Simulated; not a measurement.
# From density of states to photoemission: 1T-SnSe₂ monolayer stretched by 3 %

1T-SnSe₂ monolayer stretched by 3 %, a = 3.925 Å in the plane. Calculated with the PBEsol functional (a plane-wave cutoff of 420 eV and 12 × 12 × 1 k-points). Each shell's density of states is weighted with its atomic cross section and broadened (Gaussian of 0.6 eV, Lorentzian of 0.2 eV growing by 0.08 eV per eV of depth). Atoms further below the surface count less.

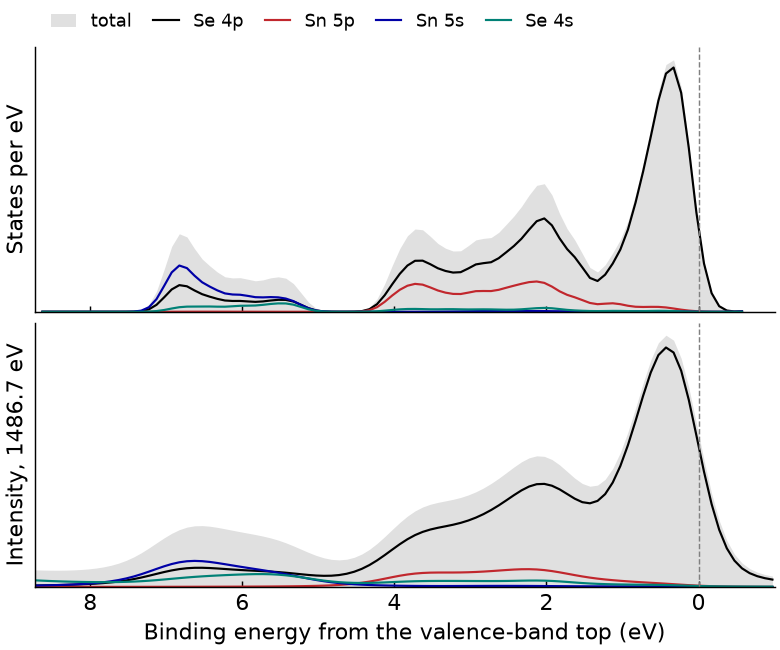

Of the intensity that the plotted states yield at 1486.7 eV no shell's share differs by more than 8 points from its share of the states, so the spectrum follows the density of states. In the plot the spectrum peaks at 0.4 eV (Se 4p, 95 %), 2.1 eV (Se 4p, 78 %) and 6.5 eV (a mix, Sn 5s first with 42 %). Other strong lines lie outside the plot: Se 4s at 11.6 eV and Sn 4d at 20.9 eV. Measured levels of such inner shells lie deeper. Spin–orbit coupling, left out here, splits the Sn 4d line. With the lifetime broadening chosen here, their tails reach into the plot and count in the shares.

Kohn–Sham levels stand in for ionisation energies here, which is an approximation. Spin–orbit coupling is left out; with Se and Sn it would split and shift some states.

Run time: 4.4 s on 4 threads of AMD EPYC 7B13 (Zen 3), shared host (SCF, states at listed k-points and DOS, PBEsol, SnSe2, 3 atoms, k-mesh 12×12×1, cutoff 420 eV).
